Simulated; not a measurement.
C2H4GaNO: molecular dynamics (part 1 of 2)

- system: C2H4GaNO, SMILES O[C]1([GaH2])C=N1
- method: RKS PBE-d3bj/def2-SVP

The geometry comes from this level: PBE0-D4/def2-TZVP. Figures and captions count atoms from 1; the log counts them from 0 in places.

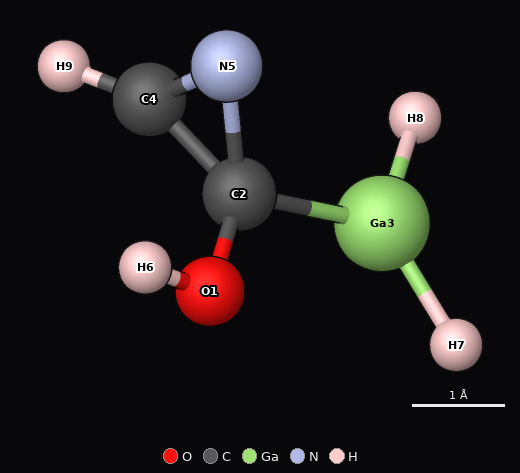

**Figure 1.** The structure as given in the input (ball-and-stick view, seen at a tilt; atoms are numbered from 1 in the order of the input). Sticks mark near contacts.

**Input**
```yaml
crystal:
  periodic: [false, false, false]
  atoms:
    - {symbol: O, position_ang: [-0.368745, 0.819047, 1.397554]}
    - {symbol: C, position_ang: [-0.202787, 0.159957, 0.183351]}
    - {symbol: Ga, position_ang: [1.679144, -0.141847, -0.315751]}
    - {symbol: C, position_ang: [-1.331530, -0.537121, -0.388243]}
    - {symbol: N, position_ang: [-1.177244, 0.578777, -0.937374]}
    - {symbol: H, position_ang: [-1.303766, 1.014286, 1.531465]}
    - {symbol: H, position_ang: [2.846779, 0.388428, 0.577882]}
    - {symbol: H, position_ang: [1.910541, -0.932447, -1.649895]}
    - {symbol: H, position_ang: [-2.052393, -1.349080, -0.398988]}
basis:
  gaussian: {orbitals: def2-SVP}
hamiltonian: {xc: {name: PBE}, dispersion: d3bj}
md: {timestep: 1 fs, n_steps: 50, ensemble: nvt_langevin, temperature: 700, initial_velocities: maxwell_boltzmann, friction: 0.01, seed: 23}
```

Machine: 4 threads of Arm Neoverse V1, 23 GiB of memory available, shared host.

Run as:
```bash
dft run in.yaml --threads 4 --pin off --events-out ev --progress --plain --max-ram 10444MiB
```

**What the program printed**
```
Functional definition: PBE
  name "PBE"
  cite "Perdew, Burke & Ernzerhof, Phys. Rev. Lett. 77, 3865 (1996) doi:10.1103/PhysRevLett.77.3865"
  parent pbe
  parameter kappa = 0.804
  parameter beta = 0.06672455060314922
  exchange = pbe_x(kappa = kappa, mu = beta*pi^2/3)
  correlation = pbe_c(beta = beta)
1218 factors; their error is unknown
mean field evaluation 1: about -58018.1276 eV, gradient 6.2e1 eV
mean field evaluation 2: about -57967.8673 eV, gradient 1.4e2 eV
mean field evaluation 4: about -58025.3565 eV, gradient 1.1e1 eV
mean field evaluation 8: about -58025.6922 eV, gradient 1.6e-1 eV
mean field evaluation 16: about -58025.6188 eV, gradient 3.4e-3 eV
mean field -58025.61883671 eV, -2132.4021610721 hartree, gradient 4.3e-5 eV, S^2 0.000000; 0 other end points of the search recorded, 0 dependent functions left out
the calculation of the forces begins
reference -58025.61887677 eV, -2132.4021625441 hartree; 31, 31 occupied and 77, 77 virtual orbitals, 1218 factors
md step     0: t =     0.00 fs  T =   622.2 K  F+E_penalty+E_count = -58025.79101769 eV  E_kin = 0.723856 eV  (30 SCF iters)
these checks for a lower state are left out or cut short: starts, cluster_reference, orbital_swaps, neighbouring_geometries, increment
1218 factors; their error is unknown
mean field -58025.55693815 eV, -2132.3998863419 hartree, gradient 2.0e-5 eV, S^2 0.000000; 0 other end points of the search recorded, 0 dependent functions left out
the calculation of the forces begins
reference -58025.55697797 eV, -2132.3998878051 hartree; 31, 31 occupied and 77, 77 virtual orbitals, 1218 factors
md step     1: t =     1.00 fs  T =   565.5 K  F+E_penalty+E_count = -58025.72939859 eV  E_kin = 0.657858 eV  (32 SCF iters, 3 dispersion substeps)
[... from here on the SCF iterations and repeated set-up lines of each step are left out, up to the last step ...]
md step     2: t =     2.00 fs  T =   495.9 K  F+E_penalty+E_count = -58025.65481842 eV  E_kin = 0.576890 eV  (31 SCF iters, 3 dispersion substeps)
md step     3: t =     3.00 fs  T =   437.2 K  F+E_penalty+E_count = -58025.58377756 eV  E_kin = 0.508595 eV  (31 SCF iters, 3 dispersion substeps)
md step     4: t =     4.00 fs  T =   329.3 K  F+E_penalty+E_count = -58025.48467839 eV  E_kin = 0.383037 eV  (32 SCF iters, 3 dispersion substeps)
md step     5: t =     5.00 fs  T =   267.6 K  F+E_penalty+E_count = -58025.41043619 eV  E_kin = 0.311368 eV  (33 SCF iters, 3 dispersion substeps)
md step     6: t =     6.00 fs  T =   305.7 K  F+E_penalty+E_count = -58025.41650773 eV  E_kin = 0.355669 eV  (33 SCF iters, 3 dispersion substeps)
md step     7: t =     7.00 fs  T =   386.4 K  F+E_penalty+E_count = -58025.49413015 eV  E_kin = 0.449518 eV  (33 SCF iters, 3 dispersion substeps)
md step     8: t =     8.00 fs  T =   466.0 K  F+E_penalty+E_count = -58025.58889969 eV  E_kin = 0.542163 eV  (32 SCF iters, 3 dispersion substeps)
md step     9: t =     9.00 fs  T =   463.2 K  F+E_penalty+E_count = -58025.63666654 eV  E_kin = 0.538835 eV  (33 SCF iters, 3 dispersion substeps)
md step    10: t =    10.00 fs  T =   484.3 K  F+E_penalty+E_count = -58025.66221473 eV  E_kin = 0.563417 eV  (33 SCF iters, 3 dispersion substeps)
md step    11: t =    11.00 fs  T =   508.3 K  F+E_penalty+E_count = -58025.70160187 eV  E_kin = 0.591306 eV  (33 SCF iters, 3 dispersion substeps)
md step    12: t =    12.00 fs  T =   524.7 K  F+E_penalty+E_count = -58025.72360525 eV  E_kin = 0.610436 eV  (33 SCF iters, 3 dispersion substeps)
md step    13: t =    13.00 fs  T =   473.4 K  F+E_penalty+E_count = -58025.68376359 eV  E_kin = 0.550679 eV  (33 SCF iters, 3 dispersion substeps)
md step    14: t =    14.00 fs  T =   396.6 K  F+E_penalty+E_count = -58025.61752414 eV  E_kin = 0.461373 eV  (33 SCF iters, 3 dispersion substeps)
md step    15: t =    15.00 fs  T =   363.2 K  F+E_penalty+E_count = -58025.57326922 eV  E_kin = 0.422576 eV  (33 SCF iters, 3 dispersion substeps)
md step    16: t =    16.00 fs  T =   385.2 K  F+E_penalty+E_count = -58025.57093935 eV  E_kin = 0.448139 eV  (32 SCF iters, 3 dispersion substeps)
md step    17: t =    17.00 fs  T =   370.9 K  F+E_penalty+E_count = -58025.58074186 eV  E_kin = 0.431530 eV  (33 SCF iters, 3 dispersion substeps)
md step    18: t =    18.00 fs  T =   364.5 K  F+E_penalty+E_count = -58025.54515939 eV  E_kin = 0.424057 eV  (32 SCF iters, 3 dispersion substeps)
md step    19: t =    19.00 fs  T =   295.0 K  F+E_penalty+E_count = -58025.49097127 eV  E_kin = 0.343165 eV  (33 SCF iters, 3 dispersion substeps)
md step    20: t =    20.00 fs  T =   267.9 K  F+E_penalty+E_count = -58025.47427591 eV  E_kin = 0.311607 eV  (33 SCF iters, 3 dispersion substeps)
md step    21: t =    21.00 fs  T =   257.2 K  F+E_penalty+E_count = -58025.48149921 eV  E_kin = 0.299245 eV  (33 SCF iters, 3 dispersion substeps)
md step    22: t =    22.00 fs  T =   282.7 K  F+E_penalty+E_count = -58025.48630115 eV  E_kin = 0.328846 eV  (32 SCF iters, 3 dispersion substeps)
md step    23: t =    23.00 fs  T =   279.7 K  F+E_penalty+E_count = -58025.50182095 eV  E_kin = 0.325368 eV  (32 SCF iters, 3 dispersion substeps)
md step    24: t =    24.00 fs  T =   276.4 K  F+E_penalty+E_count = -58025.54653274 eV  E_kin = 0.321601 eV  (32 SCF iters, 3 dispersion substeps)
md step    25: t =    25.00 fs  T =   320.1 K  F+E_penalty+E_count = -58025.61216370 eV  E_kin = 0.372443 eV  (32 SCF iters, 3 dispersion substeps)
md step    26: t =    26.00 fs  T =   387.7 K  F+E_penalty+E_count = -58025.66009868 eV  E_kin = 0.450995 eV  (34 SCF iters, 3 dispersion substeps)
md step    27: t =    27.00 fs  T =   381.3 K  F+E_penalty+E_count = -58025.65820768 eV  E_kin = 0.443586 eV  (34 SCF iters, 3 dispersion substeps)
md step    28: t =    28.00 fs  T =   348.3 K  F+E_penalty+E_count = -58025.61047839 eV  E_kin = 0.405189 eV  (33 SCF iters, 3 dispersion substeps)
md step    29: t =    29.00 fs  T =   309.2 K  F+E_penalty+E_count = -58025.56090168 eV  E_kin = 0.359662 eV  (33 SCF iters, 3 dispersion substeps)
md step    30: t =    30.00 fs  T =   300.5 K  F+E_penalty+E_count = -58025.55444792 eV  E_kin = 0.349629 eV  (32 SCF iters, 3 dispersion substeps)
md step    31: t =    31.00 fs  T =   339.0 K  F+E_penalty+E_count = -58025.56017444 eV  E_kin = 0.394351 eV  (33 SCF iters, 3 dispersion substeps)
md step    32: t =    32.00 fs  T =   308.6 K  F+E_penalty+E_count = -58025.52785247 eV  E_kin = 0.359026 eV  (32 SCF iters, 3 dispersion substeps)
md step    33: t =    33.00 fs  T =   268.9 K  F+E_penalty+E_count = -58025.48011415 eV  E_kin = 0.312802 eV  (33 SCF iters, 3 dispersion substeps)
md step    34: t =    34.00 fs  T =   262.6 K  F+E_penalty+E_count = -58025.47177161 eV  E_kin = 0.305528 eV  (33 SCF iters, 3 dispersion substeps)
md step    35: t =    35.00 fs  T =   338.0 K  F+E_penalty+E_count = -58025.51722370 eV  E_kin = 0.393247 eV  (33 SCF iters, 3 dispersion substeps)
md step    36: t =    36.00 fs  T =   390.9 K  F+E_penalty+E_count = -58025.55751561 eV  E_kin = 0.454766 eV  (33 SCF iters, 3 dispersion substeps)
md step    37: t =    37.00 fs  T =   393.3 K  F+E_penalty+E_count = -58025.54800878 eV  E_kin = 0.457579 eV  (32 SCF iters, 3 dispersion substeps)
md step    38: t =    38.00 fs  T =   388.5 K  F+E_penalty+E_count = -58025.51834112 eV  E_kin = 0.451976 eV  (31 SCF iters, 3 dispersion substeps)
md step    39: t =    39.00 fs  T =   395.6 K  F+E_penalty+E_count = -58025.51367038 eV  E_kin = 0.460216 eV  (33 SCF iters, 3 dispersion substeps)
md step    40: t =    40.00 fs  T =   390.7 K  F+E_penalty+E_count = -58025.53207334 eV  E_kin = 0.454543 eV  (34 SCF iters, 3 dispersion substeps)
md step    41: t =    41.00 fs  T =   377.9 K  F+E_penalty+E_count = -58025.54524152 eV  E_kin = 0.439607 eV  (33 SCF iters, 3 dispersion substeps)
md step    42: t =    42.00 fs  T =   384.6 K  F+E_penalty+E_count = -58025.54570553 eV  E_kin = 0.447377 eV  (33 SCF iters, 3 dispersion substeps)
md step    43: t =    43.00 fs  T =   442.8 K  F+E_penalty+E_count = -58025.54502413 eV  E_kin = 0.515174 eV  (33 SCF iters, 3 dispersion substeps)
md step    44: t =    44.00 fs  T =   492.1 K  F+E_penalty+E_count = -58025.55051355 eV  E_kin = 0.572449 eV  (33 SCF iters, 3 dispersion substeps)
md step    45: t =    45.00 fs  T =   467.7 K  F+E_penalty+E_count = -58025.55121773 eV  E_kin = 0.544077 eV  (32 SCF iters, 3 dispersion substeps)
md step    46: t =    46.00 fs  T =   446.9 K  F+E_penalty+E_count = -58025.54089653 eV  E_kin = 0.519915 eV  (32 SCF iters, 3 dispersion substeps)
md step    47: t =    47.00 fs  T =   420.9 K  F+E_penalty+E_count = -58025.52740748 eV  E_kin = 0.489604 eV  (33 SCF iters, 3 dispersion substeps)
md step    48: t =    48.00 fs  T =   424.9 K  F+E_penalty+E_count = -58025.50267010 eV  E_kin = 0.494277 eV  (32 SCF iters, 3 dispersion substeps)
md step    49: t =    49.00 fs  T =   365.8 K  F+E_penalty+E_count = -58025.46926651 eV  E_kin = 0.425507 eV  (33 SCF iters, 3 dispersion substeps)
these checks for a lower state are left out or cut short: starts, cluster_reference, orbital_swaps, neighbouring_geometries, increment
1218 factors; their error is unknown
mean field -58025.25771467 eV, -2132.3888900819 hartree, gradient 2.0e-5 eV, S^2 0.000000; 0 other end points of the search recorded, 0 dependent functions left out
the calculation of the forces begins
reference -58025.25775542 eV, -2132.3888915792 hartree; 31, 31 occupied and 77, 77 virtual orbitals, 1218 factors
1218 factors; their error is unknown
mean field evaluation 416: about -58025.3292 eV, gradient 2.9e-1 eV
mean field -58025.25771467 eV, -2132.3888900819 hartree, gradient 3.8e-5 eV, S^2 0.000000; 1 other end points of the search recorded, 0 dependent functions left out
the calculation of the forces begins
reference -58025.25775541 eV, -2132.3888915792 hartree; 31, 31 occupied and 77, 77 virtual orbitals, 1218 factors
md step    50: t =    50.00 fs  T =   375.5 K  F+E_penalty+E_count = -58025.43001792 eV  E_kin = 0.436853 eV  (32 SCF iters, 3 dispersion substeps)
```

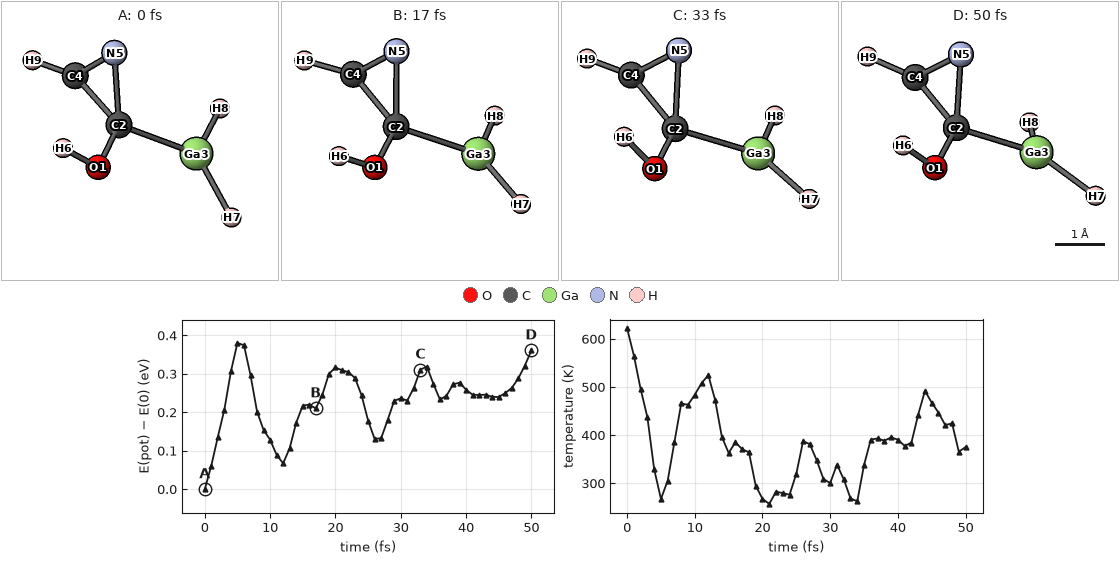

**Figure 2.** Frames of the molecular dynamics (ball-and-stick, seen at a tilt) above the curves, on which the letters mark them. The trajectory kept here has 51 frames over 50 fs. The temperature starts at 622 K, ranges from 257 to 622 K and averages 374 K over the second half. The potential energy ends 0.361 eV above its first value. After an unweighted best fit of the last frame on the first, the root-mean-square displacement is 0.30 Å, and H7 has moved furthest (0.55 Å).

```
Total energy: -58025.43005867 eV, -2132.3952236069 hartree
Atom 0 at    -0.330656     0.968565     1.492570 Å, force     0.376834    -0.674587    -0.649489 eV/Å
Atom 1 at    -0.197162     0.075228     0.345251 Å, force     0.861403     2.854121     2.442127 eV/Å
Atom 2 at     1.610845    -0.270935    -0.288958 Å, force     0.228658    -0.998099     0.070649 eV/Å
Atom 3 at    -1.389331    -0.461617    -0.136927 Å, force    -2.588028    -0.241616    -2.008601 eV/Å
Atom 4 at    -1.066580     0.555786    -0.880384 Å, force    -0.429686    -1.359207     0.672705 eV/Å
Atom 5 at    -1.245894     1.337274     1.576924 Å, force     0.396114    -0.422944    -0.377110 eV/Å
Atom 6 at     3.017596     0.401570    -0.115001 Å, force    -0.185829     0.301996     0.041992 eV/Å
Atom 7 at     1.467431    -1.673442    -1.022373 Å, force     0.210959     0.046901    -0.280309 eV/Å
Atom 8 at    -2.340972    -1.094106    -0.050864 Å, force     1.129576     0.493435     0.088036 eV/Å
Dipole moment:    -0.308235    -0.144594     0.155347 e Å
```

**Trajectory as extended XYZ (Å, eV, eV/Å), 23 of the 51 frames kept, from step=0 to step=50**
```
9
Properties=species:S:1:pos:R:3:forces:R:3 step=0 time_fs=0.0 energy=-58025.79102 temperature=622.2
O    -0.3687    0.8190    1.3976    0.7443   0.0069   0.1549
C    -0.2028    0.1600    0.1834    0.4642   0.0790   0.4331
Ga    1.6791   -0.1418   -0.3158   -0.0193   0.0111   0.0194
C    -1.3315   -0.5371   -0.3882   -0.1049  -1.0437   0.3681
N    -1.1772    0.5788   -0.9374   -0.1148   1.3651  -0.9981
H    -1.3038    1.0143    1.5315   -0.6585   0.1097   0.0769
H     2.8468    0.3884    0.5779    0.1402   0.0606   0.1066
H     1.9105   -0.9324   -1.6499    0.0259  -0.0852  -0.1529
H    -2.0524   -1.3491   -0.3990   -0.4772  -0.5034  -0.0080
9
Properties=species:S:1:pos:R:3:forces:R:3 step=2 time_fs=2.0 energy=-58025.65482 temperature=495.9
O    -0.3573    0.8336    1.3985    0.8521  -0.0271   0.1614
C    -0.2211    0.1618    0.2099    2.1171  -0.3806  -0.4918
Ga    1.6808   -0.1457   -0.3198    0.0845   0.0326   0.1158
C    -1.3323   -0.5244   -0.3816   -1.0071  -2.5828   0.9586
N    -1.1814    0.5753   -0.9343   -0.0185   2.3066  -1.4748
H    -1.2969    0.9423    1.4206   -1.7729   0.6567   0.8753
H     2.8670    0.4480    0.5861   -0.2362  -0.1469  -0.2420
H     1.9028   -0.9982   -1.6519    0.0093   0.1288   0.1684
H    -2.0668   -1.3534   -0.3752   -0.0283   0.0127  -0.0711
9
Properties=species:S:1:pos:R:3:forces:R:3 step=5 time_fs=5.0 energy=-58025.41044 temperature=267.6
O    -0.3402    0.8548    1.4077   -3.4659   0.2779   0.1019
C    -0.2386    0.1626    0.2448    3.0308  -0.8280  -1.4579
Ga    1.6843   -0.1499   -0.3244    0.0741   0.0161   0.2219
C    -1.3427   -0.5191   -0.3668   -1.1807  -2.0656   0.8760
N    -1.1832    0.5800   -0.9424   -0.0004   1.5690  -1.0186
H    -1.3751    0.9113    1.3366    1.7988   0.7273   1.4830
H     2.8830    0.5268    0.5753   -0.4981  -0.3299  -0.5007
H     1.8913   -1.0926   -1.6327    0.0022   0.3550   0.4234
H    -2.0981   -1.3468   -0.3411    0.2392   0.2782  -0.1291
9
Properties=species:S:1:pos:R:3:forces:R:3 step=7 time_fs=7.0 energy=-58025.49413 temperature=386.4
O    -0.3395    0.8683    1.4138   -2.9291   0.2779   0.2106
C    -0.2400    0.1618    0.2625    2.6483  -1.0083  -1.8335
Ga    1.6874   -0.1540   -0.3281   -0.0994   0.1656   0.4477
C    -1.3560   -0.5228   -0.3537   -0.3934  -0.1904   0.3988
N    -1.1825    0.5888   -0.9486   -0.0787   0.1737  -0.1973
H    -1.3585    0.9345    1.3620    1.3368   0.7088   1.3433
H     2.8728    0.5829    0.5413   -0.4789  -0.3617  -0.4999
H     1.8862   -1.1331   -1.5885    0.0315   0.2653   0.2609
H    -2.1137   -1.3285   -0.3178   -0.0370  -0.0308  -0.1306
```

Timing: the run behind this (9 atoms in its input) took 52 s (wall time) on 4 threads of Arm Neoverse V1. The machine was shared, and the program was a development build.
